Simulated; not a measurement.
**How TaC absorbs and reflects light**

Aim: the dielectric function of TaC, and the optical constants that follow from it. The cell comes from an older database entry, whose edges can differ from later determinations, mostly by under a per cent.

Program: an electronic-structure code. Level of theory: DFT, PBE, plane-wave PAW, default files, scalar-relativistic, independent-particle optical response without local fields. Results are calculated unless marked as measured.

The database entry behind the starting cell differs from later determinations by our own check (0.1 to 0.3 % short, probably kX units), so it need not match the best structure at ambient conditions.

### 1. The starting structure

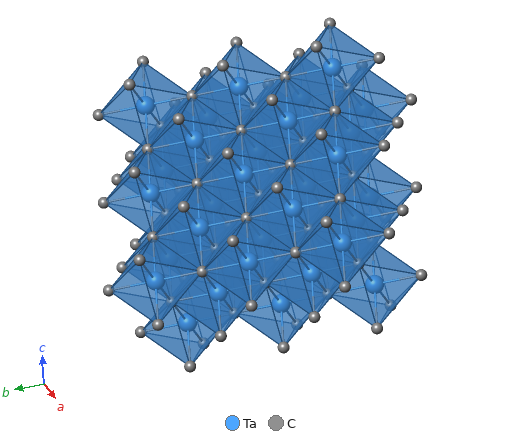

The starting structure, seen from a free direction (tantalum blue, carbon grey). 1×2×2 cells are drawn. This picture shows the conventional cell, with its axes. Some periodic images of atoms are drawn too.

### 2. Ground state and bands

The self-consistent density comes first; it also tells whether there is a gap, which decides the occupations and the need for a Drude term.

This step: DFT, PBE, plane-wave PAW, default files, scalar-relativistic, ground state.

Contents of input.yaml:

```yaml
crystal:
  lattice:
    - [0.0, 2.223, 2.223]
    - [2.223, 0.0, 2.223]
    - [2.223, 2.223, 0.0]
  atoms:
    - { symbol: Ta, position: [0.0, 0.0, 0.0] }
    - { symbol: C, position: [0.5, 0.5, 0.5] }
kpoints:
  mp_grid: { grid: [9, 9, 9] }
  band_path:
    path:
      - [[0.0, 0.0, 0.0], [0.5, 0.0, 0.5], [0.5, 0.25, 0.75], [0.375, 0.375, 0.75], [0.0, 0.0, 0.0], [0.5, 0.5, 0.5], [0.625, 0.25, 0.625], [0.5, 0.25, 0.75], [0.5, 0.5, 0.5], [0.375, 0.375, 0.75]]
      - [[0.625, 0.25, 0.625], [0.5, 0.0, 0.5]]
    npoints: 7
scf:
  occupations: { method: fermi_dirac, width: 0.05 }
  n_extra_bands: 6
hamiltonian:
  xc: pbe
  pseudopotentials: { kind: paw }
output:
  forces: true
  stress: true
  populations: true
  write_bands: true
  write_density: true
  write_potential: true
  elf: true
  volumetric_format: npy
```

Launch:

```bash
$ dft run input.yaml --threads 2 --pin off --max-ram 5120MiB --backend cpu --events-out ev --progress --plain --runs-dir out
```

Numbers of over 12 decimals in the logs are rounded to 6 here.

The log of the run:

```text
scf.n_extra_bands = 6 over 9 filled bands (N_el = 17.0): the run solves 15 bands
Engine: dft, aarch64-unknown-linux-gnu
Pseudopotentials: kind: paw
Pseudopotential: Ta, paw, valence charge 13, recommended cutoff 420 eV (normal), Ta.paw
Pseudopotential: C, paw, valence charge 4, recommended cutoff 420 eV (normal), C.paw
Functional definition: PBE
  parameter kappa = 0.804
  parameter beta = 0.066725
  exchange = pbe_x(kappa = kappa, mu = beta*pi^2/3)
  correlation = pbe_c(beta = beta)
Crystal: 2 atoms, lattice volume = 21.971 Å³
Basis set: ecut = 420 eV, 411 PW (Γ), exchange–correlation on 48×48×48 points (8 copies of the dense FFT grid, shifted against one another)
Bands: 15, of which v1, the nominal top of the filled ones, is band 9 counted from 1 (8 counted from 0)
Symmetry: 48 space group operations
Space group: Fm-3m (ITA 225), of the structure as read, at distance tolerance 2.8e-5 Å
k-points: 35 of 729
Non-local potential: Ta, projectors of the file, l = 0: 3, l = 1: 2, l = 2: 2, l = 3: 1
Non-local potential: C, projectors of the file, l = 0: 2, l = 1: 2, l = 2: 1
PAW form: soft (Blöchl's): semilocal exchange-correlation on the pseudo side does not see the compensation charge
PAW one-centre angular grid: Ta, 590 points (default); XC on 64 Gauss nodes
PAW one-centre angular grid: C, 110 points (default); XC on 64 Gauss nodes
Initial density: superposition of atomic densities (neutral atoms: chi_scale 0, normalization atom), corrected by the library's trained network
Initial wavefunctions: pseudopotential atomic-orbital guess
Functional: x = pbe(κ = 0.804, μ = 0.219515), c = pbe(β = 0.066725)
SCF iter   1: F=—  HF=-10184.370624 eV  |F-HF|=—  |Δ(HF+E_count)|=         —  Δρ=2.97e-3  dr2=2.15e-3  ethr=1.77e-3  ⟨swp⟩=6.0  Hψ=2883  notcnv=0  defer=1
preconditioner: auto → none  [metal: Δε(μ)=0.117 eV  Ē_g=12.570 eV  σ=0.050 eV  W_gap=0.50  n_scr=8 (ndim 8)  ℏωp=23.8 eV  f_vac=0.000  D(μ)=1.28/eV (n_scr^D=14)  sad-step TF]
SCF iter   2: F=—  HF=-10184.370316 eV  |F-HF|=—  |Δ(HF+E_count)|=   3.08e-4  Δρ=2.21e-3  dr2=1.30e-3  ethr=1.27e-5  ⟨swp⟩=1.2  Hψ=831  notcnv=0  defer=2
SCF iter   3: F=—  HF=-10184.370100 eV  |F-HF|=—  |Δ(HF+E_count)|=   2.16e-4  Δρ=3.14e-4  dr2=1.88e-5  ethr=7.62e-6  ⟨swp⟩=1.7  Hψ=561  notcnv=0  defer=2
SCF iter   4: F=—  HF=-10184.370097 eV  |F-HF|=—  |Δ(HF+E_count)|=   2.70e-6  Δρ=6.30e-5  dr2=4.46e-7  ethr=1.11e-7  ⟨swp⟩=2.6  Hψ=752  notcnv=0  defer=2
iter 5 did not close the SCF: its close was put off for the readings that it lacked (scf_convergence_deferred on its scf_iter line)
SCF iter   5: F=-10184.370098 eV  HF=-10184.370098 eV  |F-HF|=2.66e-9  |Δ(HF+E_count)|=   2.31e-7  Δρ=1.10e-5  dr2=1.49e-8  ethr=2.62e-9  ⟨swp⟩=2.1  Hψ=636  notcnv=0  defer=2
SCF iter   6: F=-10184.370098 eV  HF=-10184.370098 eV  |F-HF|=2.62e-10  |Δ(HF+E_count)|=   8.59e-9  Δρ=1.83e-6  dr2=5.24e-10  ethr=8.76e-11  ⟨swp⟩=7.9  Hψ=2852  notcnv=0
SCF 1 converged in 6 iterations: F = -10184.370098 eV  dr2 = 5.24e-10
  greatest PAW one-centre occupation: 0.999 electrons in one spin orbital (limit 2), on the Ta atom at site 0 (counted from 0), in its partial waves of l = 0
NSCF: frozen V_eff on 72 k-points
SCF converged after 6 iterations
Free energy (F): -10184.370098 eV
Harris-Foulkes:  -10184.370098 eV  (|F-HF|=2.62e-10)
Internal energy: -10184.359478 eV  (E = F + TS)
E sigma→0 (E₀):  -10184.364788 eV
Entropy (-TS):   -0.010619 eV (-5.310 meV/atom)
Fermi energy:    20.116380 eV
--- Per-component energies (eV) ---
  E_band       = -62.098760
  E_kinetic    = 457.755196
  E_local      = -548.662084  (includes V_loc(G=0)·N_el)
  E_nonlocal   = 41.088919
  E_hartree    = 186.958650
  E_xc         = -268.380689
  E_vxc        = -266.112417  (∫ρ·V_xc dr)
  E_paw        = -8496.021586  (= ΣΔE_a)
  E_vpaw       = -120.085883  (= ΣTr[D̂ρ^β])
  E_aug_tail   = 0.000142  (compensation charges beyond the density's cutoff)
  E_ewald      = -1557.098026
  E_smearing   = -0.010619  (= −TS)
  E_closure    = 0.000000  (closes the sum)
  Σ components = -10184.370098   (vs F -10184.370098, Δ=0.00e0)
--- Forces (eV/Å), atoms counted from 1 ---
  atom   1  Ta    -0.00000000     0.00000000    -0.00000000
  atom   2  C      0.00000000    -0.00000000    -0.00000000
  max |Σ_I F_I| component: 7.23e-30 eV/Å
--- Stress (GPa, compression-positive) ---
        6.927401       0.000000      -0.000000
       -0.000000       6.927401      -0.000000
        0.000000      -0.000000       6.927401
  P = ⅓ Tr σ = 6.9274 GPa (69.274 kbar)
--- Band table (eV; the first three rows and the last of 35) ---
  k-point 0: bands = [... 5 lower, 18.8100, 18.8100, 18.8100, 19.6772, 19.6772, 19.6772, 20.8228, 20.8228, ... 2 higher]
  k-point 1: bands = [... 5 lower, 17.4165, 17.8896, 17.8896, 19.4089, 19.4089, 20.3776, 22.7007, 22.7007, ... 2 higher]
  k-point 2: bands = [... 5 lower, 15.4075, 16.3555, 16.3555, 20.2884, 20.2884, 21.0091, 25.3094, 25.3094, ... 2 higher]
  k-point 34: bands = [... 5 lower, 14.3952, 15.1390, 15.4687, 21.2267, 22.2166, 24.3030, 25.3238, 26.9661, ... 2 higher]
--- Löwdin populations: 2 sites ---
  site symbol       q [e]
     0     Ta     12.1354
     1      C      4.8082
  spilling = 0.003315 (of n_electrons = 17.000000)
```

Run time: 0.78 s. Hardware: 2 threads of Arm Neoverse V2, shared host; peak memory 0.28 GiB; 1.4 s of CPU time.

Read-outs, printed or worked out from the files:

```
free energy         : -10184.3701 eV
Fermi energy        : 20.12 eV
electrons           : 17
symmetry operations : 48
pressure            : 6.927 GPa
volume              : 21.97 Å³
gap on the path     : 0 eV
```

There are states at the Fermi level within the smearing, so the occupations stay smeared and the carriers get a Drude term. The cell is left with a pressure of 6.9 GPa, as it stands unrelaxed at this level.

The electronic bands at the labelled points (eV, zero at the Fermi level; # counts the bands kept):

```tsv
point	#1	#2	#3	#4	#5	#6	#7	#8
Γ	-14.79	-1.31	-1.31	-1.31	-0.44	-0.44	-0.44	0.71
X	-12.71	-4.58	-4.55	-1.72	-1.72	2.68	4.18	4.18
W	-11.80	-5.27	-4.97	-4.97	1.67	1.67	4.19	5.07
K	-11.92	-5.88	-4.87	-3.81	-0.57	3.22	4.07	6.38
Γ	-14.79	-1.31	-1.31	-1.31	-0.44	-0.44	-0.44	0.71
L	-10.32	-8.73	-5.48	-5.48	2.79	2.79	3.78	5.40
U	-11.92	-5.88	-4.87	-3.81	-0.57	3.22	4.07	6.38
W	-11.80	-5.27	-4.97	-4.97	1.67	1.67	4.19	5.07
L	-10.32	-8.73	-5.48	-5.48	2.79	2.79	3.78	5.40
K	-11.92	-5.88	-4.87	-3.81	-0.57	3.22	4.07	6.38
jump to U	-11.92	-5.88	-4.87	-3.81	-0.57	3.22	4.07	6.38
X	-12.71	-4.58	-4.55	-1.72	-1.72	2.68	4.18	4.18
```

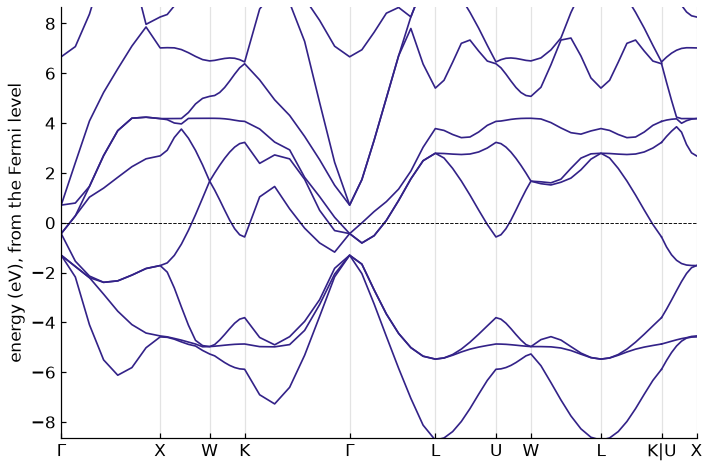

Electronic bands along the path.

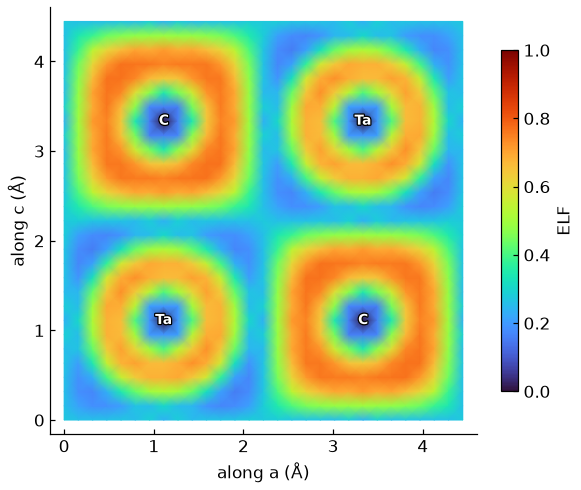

ELF in the ac plane of the conventional cell at fractional y = 0.000, with atoms of Ta and C within 0.2 Å of it. It is the smooth field of the valence electrons, not physical close to the nuclei. The map starts off the cell's origin, so that atoms lie inside it.

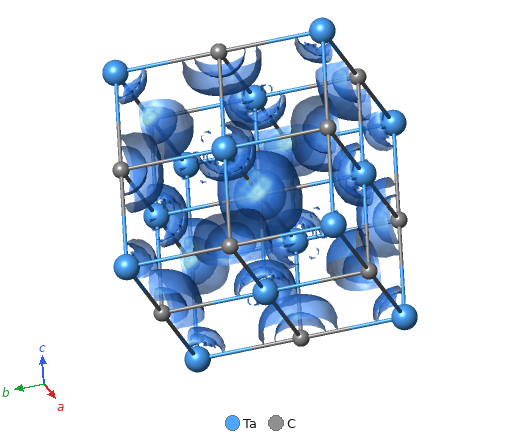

Surface of ELF = 0.7.

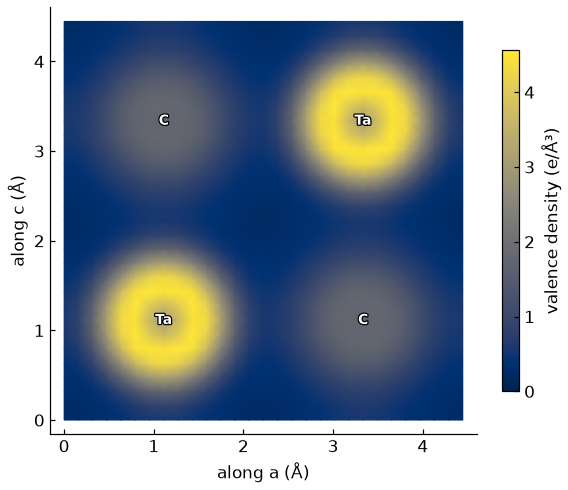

Valence density in the ac plane of the conventional cell at fractional y = 0.000, with atoms of Ta and C within 0.2 Å of it. It is the smooth field of the valence electrons, not physical close to the nuclei. The map starts off the cell's origin, so that atoms lie inside it.

### 3. Spectrum

With the density converged, the vertical transitions are summed over the zone.

This step: DFT, PBE, plane-wave PAW, default files, scalar-relativistic, independent-particle optical response without local fields.

input.yaml, the sections that differ from step 2:

```yaml
kpoints:
  mp_grid: { grid: [11, 11, 11] }
scf:
  occupations: { method: fermi_dirac, width: 0.1 }
output:
  optics:
    e_range: [0, 20]
    de: 0.05
    sigma: 0.1
    drude_damping: 0.2
    nscf_kmesh: { grid: [15, 15, 15] }
    bands: auto
# crystal, hamiltonian: as in step 2
```

The log of the run:

```text
[...]
Crystal: 2 atoms, lattice volume = 21.971 Å³
Basis set: ecut = 420 eV, 411 PW (Γ)
Bands: 13, of which v1, the nominal top of the filled ones, is band 9 counted from 1 (8 counted from 0)
[... 1 set-up line as in the run before ...]
[...]
k-points: 56 of 1331
[...]
SCF iter   1: F=—  HF=-10184.386630 eV  |F-HF|=—  |Δ(HF+E_count)|=         —  Δρ=1.58e-3  dr2=2.13e-4  ethr=1.77e-3  ⟨swp⟩=5.6  Hψ=8649  notcnv=0  defer=44
automatic band count: the SCF goes on with 17 bands, as 13 were too few: the levels above may hold too much charge
[...]
SCF iter   2: F=—  HF=-10184.386368 eV  |F-HF|=—  |Δ(HF+E_count)|=   2.62e-4  Δρ=1.07e-3  dr2=1.46e-4  ethr=1.25e-6  ⟨swp⟩=2.1  Hψ=1705  notcnv=0  defer=46
[...]
SCF iter   8: F=-10184.386447 eV  HF=-10184.386447 eV  |F-HF|=3.64e-12  |Δ(HF+E_count)|=  1.82e-11  Δρ=9.72e-8  dr2=8.03e-13  ethr=1.00e-12  ⟨swp⟩=5.7  Hψ=2602  notcnv=0
SCF 1 converged in 8 iterations: F = -10184.386447 eV  dr2 = 8.03e-13
[...]
NSCF: frozen V_eff on 120 k-points
output.optics: what the bands over the 41 summed would add to eps1, eps2 and the energy-loss function is held between a lower and an upper bound (3 Lanczos steps). eps1, eps2 and their loss function (loss_summed_bands) are given on every row as the summed bands alone make them. Along an axis, on a row where the two bounds hold the loss function to about 1 % of the greater of itself and 0.5 % of |1/eps|, its cell (loss_completed) is given, with the completed eps1 and eps2 that it is formed of (a cell that is left empty reads nan in the table and null in the record). The two bounds hold it so along every axis on all 400 rows up to 20.000 eV. [rest of the remark cut]
SCF converged after 8 iterations
Free energy (F): -10184.386447 eV
[...]
Internal energy: -10184.365376 eV  (E = F + TS)
E sigma→0 (E₀):  -10184.375912 eV
Entropy (-TS):   -0.021071 eV (-10.535 meV/atom)
Fermi energy:    20.211594 eV
[...]
--- Band table (eV; the first three rows and the last of 56) ---
  k-point 0: bands = [... 5 lower, 18.8193, 18.8193, 18.8193, 19.6556, 19.6556, 19.6556, 20.8328, 20.8328, ... 4 higher]
  k-point 1: bands = [... 5 lower, 17.7570, 18.1814, 18.1814, 19.3351, 19.3351, 20.2373, 22.2549, 22.2549, ... 4 higher]
  k-point 2: bands = [... 5 lower, 16.1401, 16.8647, 16.8647, 19.9085, 19.9085, 20.7723, 24.3398, 24.3398, ... 4 higher]
  k-point 55: bands = [... 5 lower, 14.4617, 15.1547, 15.4214, 21.2537, 22.1801, 24.3125, 25.4816, 26.6998, ... 4 higher]
```

Elapsed: 18 s, on 2 threads; peak memory 0.77 GiB.

Numbers from this step:

* main peak of the optical conductivity above 1 eV, first axis: 8.855 eV
* Drude plasma energy, first axis: 8.287 eV
* bands summed: 41
* spectra valid up to: 56.0356 eV
* program's estimate of the k-sum error in Im epsilon: 0.44 %
* electrons in the f-sum: 16.53

The Im ε, any direction has structure finer than the step of the table below, so its rows give means over 1 eV, whole bins alone (the curve runs from 0.3 to 20 eV). Peaks (eV: height): 4.8: 18.7, 8.8: 12.5, 11.7: 6.72.

The Im ε, any direction by photon energy; means over each step:

```tsv
photon energy (eV)	Im ε, any direction
1	34.9
2	10.1
3	6.55
4	10.3
5	15.9
6	10.4
7	9.70
8	6.64
9	7.61
10	5.10
11	4.08
12	5.53
13	3.43
14	2.19
15	1.89
16	0.985
17	0.920
18	1.27
19	1.13
```

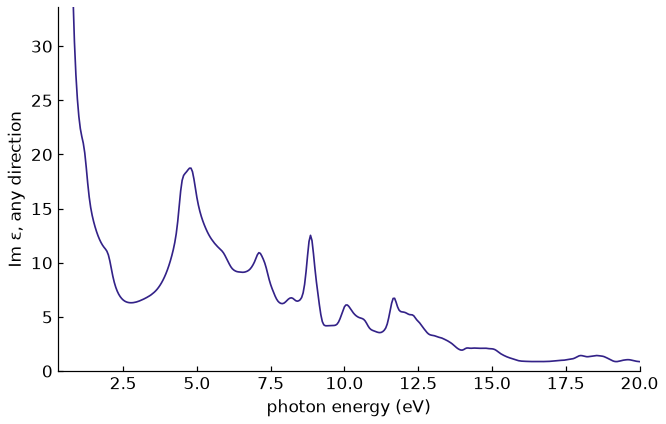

Im ε, any direction, plotted against photon energy. Below 1 eV the curve runs off the scale.

Table of Re ε, any direction by photon energy:

```tsv
photon energy (eV)	Re ε, any direction
2	-8.06
4	9.51
6	-1.08
8	-0.675
10	-0.807
12	-2.06
14	-2.10
16	-1.43
18	-0.352
20	-0.448
```

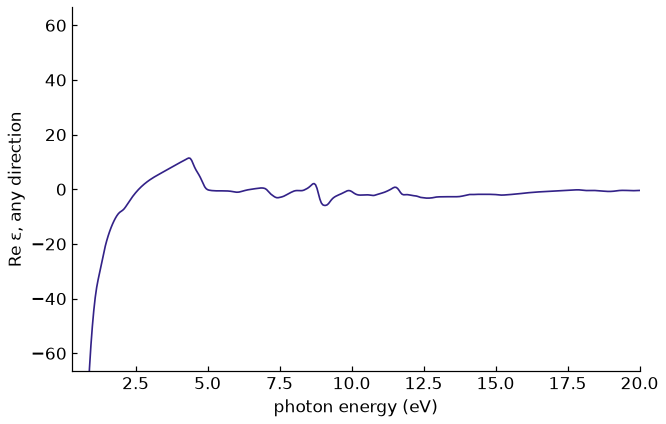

Re ε, any direction against photon energy. Below 1 eV the curve runs off the scale.

Values under 1 per cm are given as 1. The absorption coefficient, any direction by photon energy:

```tsv
photon energy (eV)	absorption coefficient, any direction (1/cm)
2.00	6.6e5
4.00	5.6e5
6.00	1.5e6
8.00	1.5e6
10.00	1.9e6
12.00	2.4e6
14.00	2.2e6
16.00	2.0e6
18.00	1.7e6
20.00	1.7e6
```

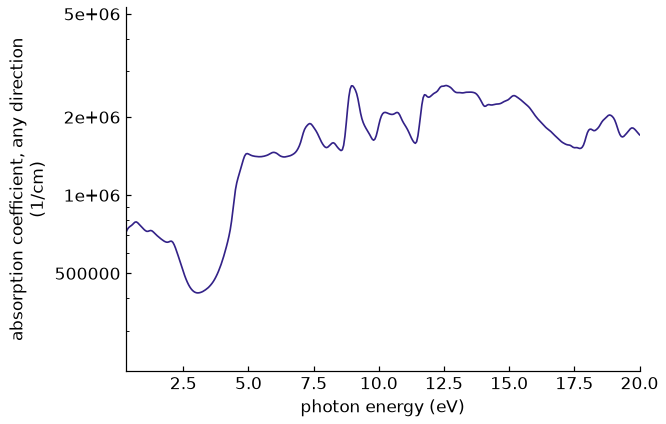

Absorption coefficient, any direction against photon energy.

Table of refractive index n and extinction k by photon energy:

```tsv
photon energy (eV)	n	k
1	1.62	7.27
2	1.64	3.28
3	2.32	1.38
4	3.38	1.38
5	2.82	2.84
6	2.17	2.40
7	2.31	2.25
8	1.69	1.88
9	1.64	2.89
10	1.61	1.84
11	1.11	1.67
12	1.37	1.98
13	0.871	1.89
14	0.614	1.57
15	0.662	1.55
16	0.365	1.25
17	0.482	0.934
18	0.748	0.954
19	0.516	1.03
20	0.513	0.843
```

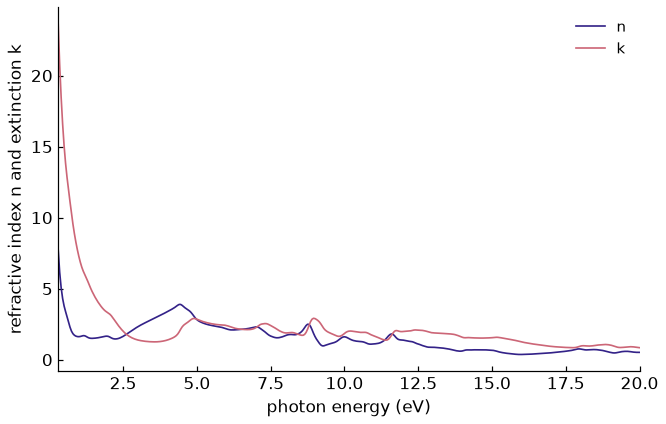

Refractive index n and extinction k against photon energy.

The loss function −Im 1/ε at q → 0, any direction has structure finer than the step of the table below, so its rows give means over 1 eV, whole bins alone (the curve runs from 0.3 to 20 eV). Peaks (eV: height): 2.6: 0.157, 11.2: 0.272, 17.5: 0.856.

Table of loss function −Im 1/ε at q → 0, any direction by energy loss; means over each step:

```tsv
energy loss (eV)	loss function −Im 1/ε at q → 0, any direction
1	0.00959
2	0.0696
3	0.121
4	0.0546
5	0.0626
6	0.0965
7	0.101
8	0.145
9	0.111
10	0.180
11	0.220
12	0.157
13	0.169
14	0.227
15	0.251
16	0.338
17	0.712
18	0.731
19	0.688
```

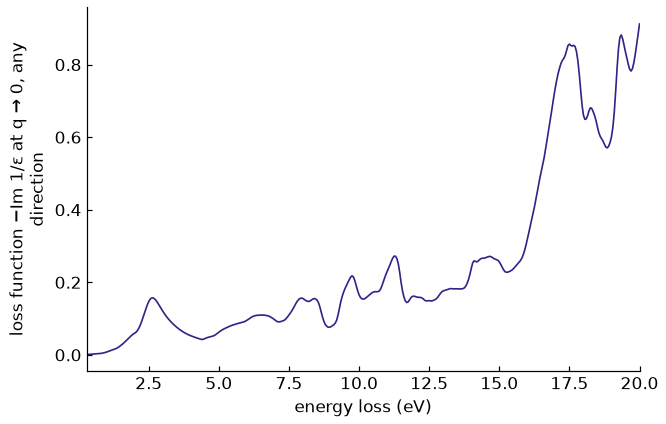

Loss function −Im 1/ε at q → 0, any direction against energy loss.

From ε follow the optical constants at some laser and lamp lines:

```tsv
wavelength (nm)	n	k	R (%)	1/α
1064	1.69	6.155	85.0	14 nm
800	1.51	4.396	76.4	14 nm
633	1.65	3.332	63.6	15 nm
450	1.99	1.583	30.5	23 nm
365	2.75	1.264	29.7	23 nm
308	3.41	1.399	36.3	18 nm
193	2.12	2.159	41.1	7.1 nm
```

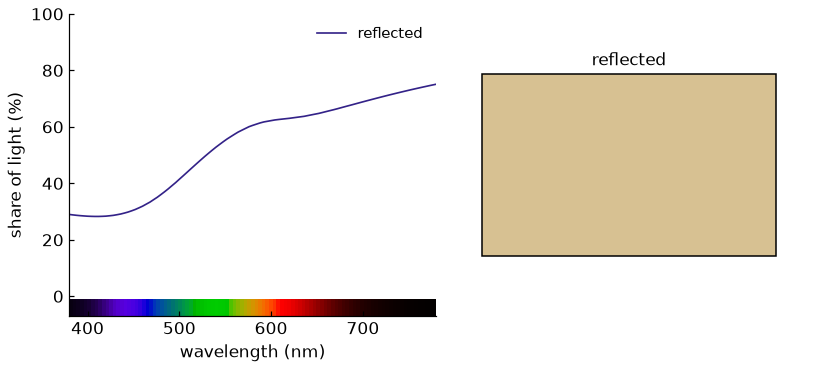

Light reflected across the visible range, with the colour that it makes of daylight (sRGB).

In reflection the computed colour is yellow: x = 0.369, y = 0.384, luminous reflectivity 55 %.

### 4. Outcome

- gap on the path: 0 eV
- main peak of the optical conductivity above 1 eV, first axis: 8.86 eV
- Drude plasma energy, first axis: 8.29 eV

In words: At this level (PBE, independent particles) TaC is a metal with a Drude plasma energy of 8.3 eV; it reflects 55 % at 550 nm. Along x the bare Drude plasma energy is 8.3 eV; Re ε first rises through zero at 2.61 eV, far lower, because interband transitions screen the carriers. Im ε is 6.4 there, so the loss peak at that energy is weak. In reflection the computed colour is yellow: x = 0.369, y = 0.384, luminous reflectivity 55 %. In the base run ε includes the program's bounded estimate of what the bands above those summed add. The carriers' damping of 0.2 eV is typed, not computed; at 0.8 eV the carriers give 73 % of Im ε along the first axis; the rest comes from the sum over bands, which at low energy also holds close bands and the noise of the mesh. Spin-orbit coupling is left out although heavy atoms are present. The Fermi-Dirac width of 0.1 eV acts as an electron temperature of 1200 K in the carriers' term.

[Logs are printed without paths, hosts, clocks, repeated set-up lines and the standing remarks that a program may print on its own settings, such as how far it seeks lower states.]

[Hosts, paths, dates, database ids (printed as entryN), source tags and the programs' standing remarks are cut or masked in the printed files.]
